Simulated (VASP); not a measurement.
**A VASP study of InSe (AM05): structure first, properties next**

Aim: relax InSe, then compute properties on the relaxed cell. The steps: relaxing cell and atoms (AM05), second relaxation, single point with fields (AM05), band structure (AM05), density of states (AM05), zone-centre phonons (AM05), optical spectrum (AM05), core levels (AM05), bands along the symmetry lines (AM05 + SOC), bands along the symmetry lines (HSE06), bands along the symmetry lines (TB-mBJ) and relaxing the atoms (AM05), changed input. The start is a computed cell from the Materials Project.

Calculated with VASP 6.6.1; AM05; plane waves and PAW (In_d, Se), in the first sound run; inputs show where later runs differ.

## (1) Starting point

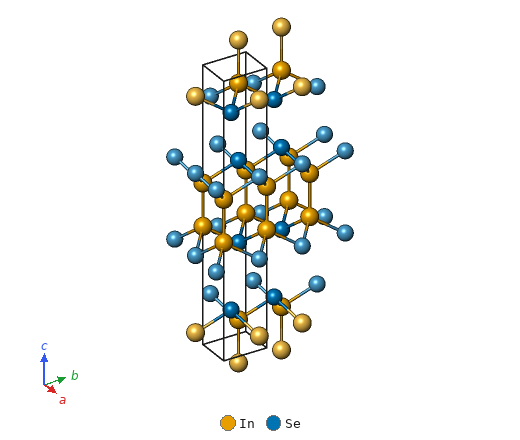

The starting structure, seen slightly off an axis (indium orange, selenium blue). 1×2×1 cells are drawn. Some periodic images of atoms are drawn too.

As a file:

```xyz
8
Lattice="4.0473 0.0000 0.0000 -2.0237 3.5051 0.0000 0.0000 0.0000 18.0521" Properties=species:S:1:pos:R:3 pbc="T T T"
In    0.0000    0.0000   10.4231
In    0.0000    0.0000    7.6289
In    0.0000    2.3367   16.6550
In    0.0000    2.3367    1.3971
Se    2.0237    1.1684   15.3984
Se    2.0237    1.1684    2.6537
Se    0.0000    2.3367   11.6800
Se    0.0000    2.3367    6.3721
```

## (2) Relaxing cell and atoms (AM05)

Properties are meant for the cell that this level of theory prefers, so cell and atoms are relaxed first (ISIF = 3) until forces and stress are small; EDIFFG sets the threshold. AM05 is built from the electron gas and the surface model, and does well on lattice constants.

The input, INCAR:

```
SYSTEM = InSe
PREC = Accurate
ENCUT = 400
EDIFF = 1E-06
NELM = 100
ISMEAR = 0
SIGMA = 0.05
LREAL = .FALSE.
ALGO = Normal
GGA = AM
NBANDS = 47
LORBIT = 11
LWAVE = .FALSE.
LCHARG = .FALSE.
KPAR = 4
IBRION = 2
NSW = 60
ISIF = 3
EDIFFG = -0.01
```

The input, POSCAR:

```
InSe
1.0
    4.0473293151      0.0000000000      0.0000000000
   -2.0236646576      3.5050900044      0.0000000000
    0.0000000000      0.0000000000     18.0520649100
In Se
4 4
Direct
    0.0000000000      0.0000000000      0.5773936800
    0.0000000000      0.0000000000      0.4226063200
    0.3333333300      0.6666666700      0.9226095100
    0.3333333300      0.6666666700      0.0773904900
    0.6666666700      0.3333333300      0.8530000700
    0.6666666700      0.3333333300      0.1469999300
    0.3333333300      0.6666666700      0.6470157200
    0.3333333300      0.6666666700      0.3529842800
```

The input, KPOINTS:

```
Automatic mesh
0
Gamma
6 6 2
0 0 0
```

The projector-augmented-wave data sets are In_d and Se (PBE family, release 64).

The run is started by

```sh
> mpirun -np 4 vasp_std
```

Log:

```text
[banner, memory and clock lines left out]
running    4 mpi-ranks, on    1 nodes
 distrk:  each k-point on    1 cores,    4 groups
 distr:  one band on    1 cores,    1 groups

 POSCAR found type information on POSCAR InSe
 POSCAR found :  2 types and       8 ions
|                                                                             |
|               ----> ADVICE to this user running VASP <----                  |
|                                                                             |
|     You enforced a specific xc type in the INCAR file but a different       |
|     [... a line on the potential file left out ...]
|     I HOPE YOU KNOW WHAT YOU ARE DOING!                                     |
|                                                                             |

 LDA part: xc-table for (Slater+PW92), standard interpolation
 POSCAR, INCAR and KPOINTS ok, starting setup
 FFT: planning ... GRIDC
 FFT: planning ... GRID_SOFT
 FFT: planning ... GRID
 WAVECAR not read
 entering main loop
       N       E                     dE             d eps       ncg     rms          rms(c)
DAV:   1     0.707297424779E+03    0.70730E+03   -0.29486E+04  1316   0.146E+03
DAV:   2     0.733089510338E+02   -0.63399E+03   -0.61513E+03  1332   0.409E+02
DAV:   3    -0.240423448607E+02   -0.97351E+02   -0.94820E+02  1633   0.180E+02
DAV:   4    -0.299023812305E+02   -0.58600E+01   -0.58263E+01  1545   0.452E+01
DAV:   5    -0.301218223363E+02   -0.21944E+00   -0.21938E+00  1663   0.862E+00    0.945E+00
DAV:   6    -0.292293105096E+02    0.89251E+00   -0.15307E+00  1747   0.166E+01    0.544E+00
DAV:   7    -0.291942073382E+02    0.35103E-01   -0.99647E-01  1925   0.583E+00    0.134E+00
DAV:   8    -0.291878641502E+02    0.63432E-02   -0.10595E-01  1937   0.324E+00    0.933E-01
DAV:   9    -0.291912601043E+02   -0.33960E-02   -0.17867E-02  1541   0.546E-01    0.340E-01
DAV:  10    -0.291920271921E+02   -0.76709E-03   -0.18468E-03  2081   0.373E-01    0.183E-01
DAV:  11    -0.291926427149E+02   -0.61552E-03   -0.14029E-03  1595   0.212E-01    0.558E-02
DAV:  12    -0.291926281553E+02    0.14560E-04   -0.93219E-05  1946   0.788E-02    0.431E-02
DAV:  13    -0.291926611637E+02   -0.33008E-04   -0.48441E-05  1685   0.332E-02    0.165E-02
DAV:  14    -0.291926633430E+02   -0.21793E-05   -0.66803E-06  1544   0.299E-02    0.548E-03
DAV:  15    -0.291926644112E+02   -0.10682E-05   -0.21394E-06  1148   0.698E-03    0.143E-03
DAV:  16    -0.291926645545E+02   -0.14324E-06   -0.41771E-07  1024   0.684E-03
   1 F= -.29192665E+02 E0= -.29192665E+02  d E =-.291927E+02
 curvature:   0.00 expect dE= 0.000E+00 dE for cont linesearch  0.000E+00
 trial: gam= 0.00000 g(F)=  0.511E-03 g(S)=  0.473E-02 ort = 0.000E+00 (trialstep = 0.100E+01)
 search vector abs. value=  0.524E-02
 bond charge predicted
       N       E                     dE             d eps       ncg     rms          rms(c)
DAV:   1    -0.292445696636E+02   -0.51905E-01   -0.14765E+00  1716   0.137E+01    0.154E+00
DAV:   2    -0.292025646964E+02    0.42005E-01   -0.13143E-01  1729   0.462E+00    0.517E-01
DAV:   3    -0.291956608035E+02    0.69039E-02   -0.23738E-02  1816   0.176E+00    0.281E-01
DAV:   4    -0.291955081918E+02    0.15261E-03   -0.20211E-03  1613   0.240E-01    0.161E-01
DAV:   5    -0.291952865094E+02    0.22168E-03   -0.44990E-04  1801   0.269E-01    0.790E-02
DAV:   6    -0.291952828706E+02    0.36388E-05   -0.11067E-04  1732   0.621E-02    0.319E-02
DAV:   7    -0.291952853836E+02   -0.25130E-05   -0.13807E-05  1696   0.310E-02    0.154E-02
DAV:   8    -0.291952855327E+02   -0.14903E-06   -0.21408E-06  1049   0.147E-02
   2 F= -.29195286E+02 E0= -.29195286E+02  d E =-.262098E-02
[... from here on, the cycles between the ionic steps are left out ...]
   3 F= -.29195286E+02 E0= -.29195286E+02  d E =-.262166E-02
   4 F= -.29196395E+02 E0= -.29196395E+02  d E =-.110911E-02
   5 F= -.29196568E+02 E0= -.29196568E+02  d E =-.128157E-02
   6 F= -.29196771E+02 E0= -.29196771E+02  d E =-.202923E-03
   7 F= -.29196783E+02 E0= -.29196783E+02  d E =-.215713E-03
   8 F= -.29196884E+02 E0= -.29196884E+02  d E =-.100288E-03
   9 F= -.29197033E+02 E0= -.29197033E+02  d E =-.249249E-03
  10 F= -.29197032E+02 E0= -.29197032E+02  d E =-.248136E-03
  11 F= -.29197079E+02 E0= -.29197079E+02  d E =-.295386E-03
  12 F= -.29197104E+02 E0= -.29197104E+02  d E =-.255205E-04
  13 F= -.29197180E+02 E0= -.29197180E+02  d E =-.101476E-03
  14 F= -.29197345E+02 E0= -.29197345E+02  d E =-.266181E-03
  15 F= -.29197637E+02 E0= -.29197637E+02  d E =-.558510E-03
  16 F= -.29198195E+02 E0= -.29198195E+02  d E =-.111568E-02
  17 F= -.29199193E+02 E0= -.29199193E+02  d E =-.211411E-02
  18 F= -.29200619E+02 E0= -.29200619E+02  d E =-.353986E-02
  19 F= -.29201528E+02 E0= -.29201528E+02  d E =-.444958E-02
  20 F= -.29201752E+02 E0= -.29201752E+02  d E =-.223587E-03
  21 F= -.29201772E+02 E0= -.29201772E+02  d E =-.243750E-03
 curvature: -21.43 expect dE=-0.160E-02 dE for cont linesearch -0.417E-08
 trial: gam=-0.02809 g(F)=  0.523E-04 g(S)=  0.224E-04 ort = 0.302E-05 (trialstep = 0.587E+00)
 search vector abs. value=  0.111E-03
 bond charge predicted
       N       E                     dE             d eps       ncg     rms          rms(c)
DAV:   1    -0.292018154071E+02   -0.43862E-04   -0.83490E-03  1610   0.436E-01    0.475E-02
DAV:   2    -0.292018175079E+02   -0.21008E-05   -0.33544E-04  1947   0.129E-01    0.198E-02
DAV:   3    -0.292018110200E+02    0.64879E-05   -0.24487E-05  1864   0.371E-02    0.140E-02
DAV:   4    -0.292018082159E+02    0.28041E-05   -0.35720E-06  1234   0.176E-02    0.452E-03
DAV:   5    -0.292018079269E+02    0.28903E-06   -0.20977E-06  1042   0.888E-03
  22 F= -.29201808E+02 E0= -.29201808E+02  d E =-.357188E-04
 trial-energy change:   -0.000036  1 .order   -0.000036   -0.000044   -0.000027
 step:   1.5568(harm=  1.5568)  dis= 0.00158  next Energy=   -29.201830 (dE=-0.581E-04)
 reached required accuracy - stopping structural energy minimisation
```

Wall time 4.8 min (4 MPI ranks of Intel Xeon 6975P-C (Granite Rapids), shared host); peak memory 1.4 GiB; 19 min of CPU time.

Lines that name or quote the potential files are left out of all logs, and their timing lines are given in words.

Parts of OUTCAR (step 2):

```text
ion  position               nearest neighbor table
   1  0.000  0.000  0.577-   7 2.65   7 2.65   7 2.65   2 2.79
   2  0.000  0.000  0.423-   8 2.65   8 2.65   8 2.65   1 2.79
   3  0.333  0.667  0.923-   5 2.65   5 2.65   5 2.65   4 2.79
   4  0.333  0.667  0.077-   6 2.65   6 2.65   6 2.65   3 2.79
   5  0.667  0.333  0.853-   3 2.65   3 2.65   3 2.65
   6  0.667  0.333  0.147-   4 2.65   4 2.65   4 2.65
   7  0.333  0.667  0.647-   1 2.65   1 2.65   1 2.65
   8  0.333  0.667  0.353-   2 2.65   2 2.65   2 2.65

  LATTYP: Found a hexagonal cell.
 ALAT       =     4.0473293151
 C/A-ratio  =     4.4602411874

 Subroutine GETGRP returns: Found 12 space group operations
 (whereof 12 operations were pure point group operations)

The static configuration has the point symmetry D_3h.

 Found     14 irreducible k-points:

   k-points           NKPTS =     14   k-points in BZ     NKDIM =     14   number of bands    NBANDS=     47

   dimension x,y,z NGX =    28 NGY =   28 NGZ =  120
   dimension x,y,z NGXF=    56 NGYF=   56 NGZF=  240

   ENCUT  =  400.0 eV  29.40 Ry    5.42 a.u.   6.60  6.60 29.44*2*pi/ulx,y,z

   NELECT =      76.0000    total number of electrons

 k-points in reciprocal lattice and weights: Automatic mesh
   0.00000000  0.00000000  0.00000000       0.014
   0.16666667  0.00000000  0.00000000       0.083
   0.33333333  0.00000000  0.00000000       0.083
   0.50000000  0.00000000  0.00000000       0.042
   0.16666667  0.16666667  0.00000000       0.083
   0.33333333  0.16666667  0.00000000       0.167
   0.33333333  0.33333333  0.00000000       0.028
   0.00000000  0.00000000  0.50000000       0.014
   0.16666667  0.00000000  0.50000000       0.083
[...]
0.33333333  0.16666667  0.50000000       0.167
   0.33333333  0.33333333  0.50000000       0.028

 average (electrostatic) potential at core
       1 -97.9584       2 -97.9584       3 -97.9558       4 -97.9558       5 -54.9276
       6 -54.9276       7 -54.9306       8 -54.9306

 E-fermi :   2.6908

 k-point     1 :       0.0000    0.0000    0.0000
  band No.  band energies     occupation
    ...
     34       1.7314      2.00000
     35       1.7511      2.00000
     36       1.7511      2.00000
     37       1.8443      2.00000
     38       2.4633      2.00000
     39       3.5354      0.00000
     40       4.0792      0.00000
     41       4.9335      0.00000
     42       4.9821      0.00000
     43       7.1896      0.00000
    ...

 k-point     2 :       0.1667    0.0000    0.0000
  band No.  band energies     occupation
    ...
     34       1.3626      2.00000
     35       1.4488      2.00000
     36       1.4779      2.00000
     37       2.0272      2.00000
     38       2.4101      2.00000
     39       4.6006      0.00000
     40       4.8770      0.00000
     41       5.5924      0.00000
     42       5.6924      0.00000
     43       6.5466      0.00000
    ...

 k-point     3 :       0.3333    0.0000    0.0000
  band No.  band energies     occupation
    ...
     34       0.8416      2.00000
     35       0.9734      2.00000
     36       1.0095      2.00000
     37       1.7983      2.00000
     38       1.8872      2.00000
     39       4.5618      0.00000
     40       4.7666      0.00000
     41       4.8253      0.00000
     42       4.8771      0.00000
     43       6.6937      0.00000
    ...

  Total        0.0255841      0.0255841     -0.0248081     -0.0000000      0.0000000     -0.0000000
  in kB        0.1543086      0.1543086     -0.1496284     -0.0000000      0.0000000     -0.0000000
  external PRESSURE =       0.0529963 kB  Pullay stress =       0.0000000 kB

  energy-cutoff  :      400.00
  volume of cell :      265.64
      direct lattice vectors                 reciprocal lattice vectors
     4.021327082  0.000000000  0.000000000     0.248674127  0.143572074 -0.000000000
    -2.010663541  3.482571410 -0.000000000    -0.000000000  0.287144148 -0.000000000
    -0.000000000  0.000000000 18.967955532    -0.000000000  0.000000000  0.052720495

 POSITION                                       TOTAL-FORCE (eV/Angst)
 -----------------------------------------------------------------------------------
     -0.00000      0.00000     10.87348         0.000000      0.000000      0.008616
     -0.00000      0.00000      8.09447         0.000000      0.000000     -0.008616
     -0.00000      2.32171     17.57774        -0.000000      0.000000     -0.007076
     -0.00000      2.32171      1.39022        -0.000000      0.000000      0.007076
      2.01066      1.16086     16.30608        -0.000000     -0.000000      0.007466
      2.01066      1.16086      2.66187        -0.000000     -0.000000     -0.007466
     -0.00000      2.32171     12.14429         0.000000      0.000000     -0.001204
     -0.00000      2.32171      6.82367         0.000000      0.000000      0.001204
 -----------------------------------------------------------------------------------
    total drift:                                0.000017     -0.000010      0.000000

  FREE ENERGIE OF THE ION-ELECTRON SYSTEM (eV)
  ---------------------------------------------------
  free  energy   TOTEN  =       -29.2018079269 eV

  energy  without entropy=      -29.2018079269  energy(sigma->0) =      -29.20180793

 reached required accuracy - stopping structural energy minimisation

 total charge
# of ion       s       p       d       tot
------------------------------------------
    1        0.859   0.672   9.886  11.417
    2        0.859   0.672   9.886  11.417
    3        0.859   0.672   9.886  11.416
    4        0.859   0.672   9.886  11.416
    5        1.470   2.336   0.022   3.828
    6        1.470   2.336   0.022   3.828
    7        1.470   2.337   0.022   3.828
    8        1.470   2.337   0.022   3.828
--------------------------------------------------
tot          9.315  12.034  39.628  60.978

[... 3 further parts left out ...]
```

The gap is read on the k-mesh alone, so it is an upper bound where the band edges lie off the mesh. The bonds form layers, held to each other by dispersion, which AM05 lacks, so the spacing between them is unreliable. The PAW data sets were made with PBE, which is usual practice but a small mismatch for other functionals. The run keeps the 12 symmetry operations of its start, so it cannot find a distortion of lower symmetry.

Step by step:

| step | energy less that of the first step (eV) | largest force (eV/Å) | pressure (GPa) | volume (Å³) |
| --- | --- | --- | --- | --- |
| 1 | 0.0000 | 0.0508 | -0.29 | 256.09 |
| 2 | -0.0026 | 0.0665 | 0.08 | 253.92 |
| 3 | -0.0026 | 0.0674 | 0.07 | 253.96 |
| 4 | -0.0037 | 0.0148 | 0.04 | 253.81 |
| 5 | -0.0039 | 0.0133 | 0.01 | 253.73 |
| 6 | -0.0041 | 0.0154 | 0.03 | 253.81 |
| 7 | -0.0041 | 0.0164 | 0.02 | 253.84 |
| 8 | -0.0042 | 0.0213 | -0.01 | 254.06 |
| 9 | -0.0044 | 0.0317 | -0.06 | 254.56 |
| 10 | -0.0044 | 0.0527 | -0.15 | 255.55 |
| 11 | -0.0044 | 0.0409 | -0.11 | 254.99 |
| 12 | -0.0044 | 0.0409 | -0.11 | 255.02 |
| 13 | -0.0045 | 0.0404 | -0.09 | 255.08 |
| 14 | -0.0047 | 0.0396 | -0.09 | 255.22 |
| 15 | -0.0050 | 0.0381 | -0.09 | 255.49 |
| 16 | -0.0055 | 0.0351 | -0.07 | 256.03 |
| 17 | -0.0065 | 0.0297 | -0.05 | 257.10 |
| 18 | -0.0080 | 0.0166 | 0.00 | 259.25 |
| 19 | -0.0089 | 0.0209 | 0.13 | 263.53 |
| 20 | -0.0091 | 0.0084 | 0.05 | 264.96 |
| 21 | -0.0091 | 0.0149 | 0.02 | 265.60 |
| 22 | -0.0091 | 0.0086 | 0.01 | 265.64 |

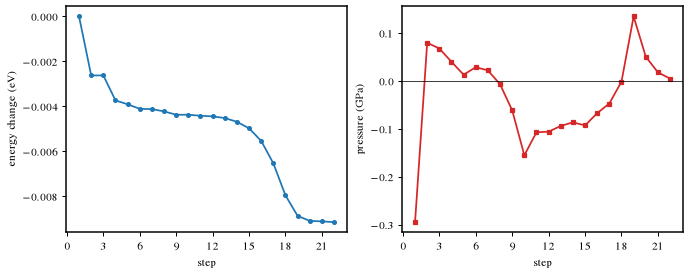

Energy and pressure along the relaxation.

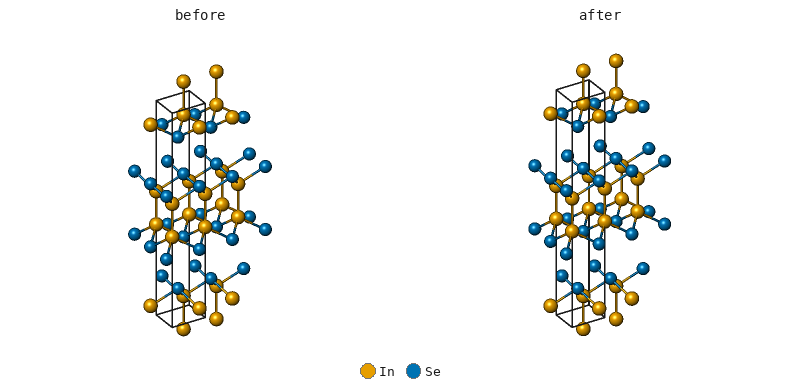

Before and after, at one scale.

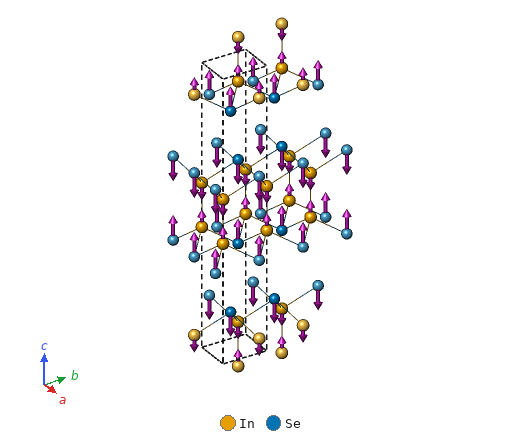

Displacements in the relaxation, exaggerated, measured against the changing cell; the longest in the cell stands for 0.13 Å. 1×2×1 cells are drawn. Some periodic images of atoms are drawn too.

```csv
"conventional cell, symmetrised",before,after,change
a (Å),4.047,4.021,-0.6 %
b (Å),4.047,4.021,-0.6 %
c (Å),18.052,18.968,+5.1 %
volume (Å³/atom),32.01,33.20,+3.7 %
```

The atoms that moved most (Å, as changes of fractional coordinates times the final cell):

```csv
atom,dx,dy,dz,length
Se8,0.000,0.000,0.128,0.128
Se7,0.000,0.000,-0.128,0.128
Se5,0.000,0.000,0.126,0.126
Se6,0.000,0.000,-0.126,0.126
In1,0.000,0.000,-0.078,0.078
In2,0.000,0.000,0.078,0.078
In3,0.000,0.000,0.078,0.078
In4,0.000,0.000,-0.078,0.078
```

The relaxed structure:

```xyz
8
Lattice="4.0213 0.0000 0.0000 -2.0107 3.4826 0.0000 0.0000 0.0000 18.9680" Properties=species:S:1:pos:R:3 pbc="T T T"
In    0.0000    0.0000   10.8735
In    0.0000    0.0000    8.0945
In    0.0000    2.3217   17.5777
In    0.0000    2.3217    1.3902
Se    2.0107    1.1609   16.3061
Se    2.0107    1.1609    2.6619
Se    0.0000    2.3217   12.1443
Se    0.0000    2.3217    6.8237
```

This step gave:

```
electrons                       : 76
bands                           : 47
irreducible k-points            : 14
symmetry operations             : 12
free energy (TOTEN)             : -29.20 eV
Fermi energy                    : 2.691 eV
pressure                        : 0.005300 GPa
metallic                        : no
valence top at k                : 0, 0, 0
conduction bottom at k          : 0, 0, 0
least direct gap at k           : 0, 0, 0
SCF cycles over all ionic steps : 154
gap on the k-mesh               : 1.072 eV
least direct gap on the k-mesh  : 1.072 eV
```

It ends with a largest force of 0.009 eV/Å and a pressure of 0.01 GPa.

(Part 1 of 9 ends here.)

[Lines on the potential files, build, host, timing and source positions are cut from VASP's logs without a mark.]

[Logs are printed without paths, hosts, clocks, repeated set-up lines and the standing remarks that a program may print on its own settings, such as how far it seeks lower states.]

[Hosts, paths, dates, database ids (printed as entryN), source tags and the programs' standing remarks are cut or masked in the printed files.]

[A measured line is paired with the nearest computed mode of its activity, which favours agreement.]

[In band tables of VASP the shares of atoms and orbitals are scaled to a sum of 1 inside the atoms' spheres.]
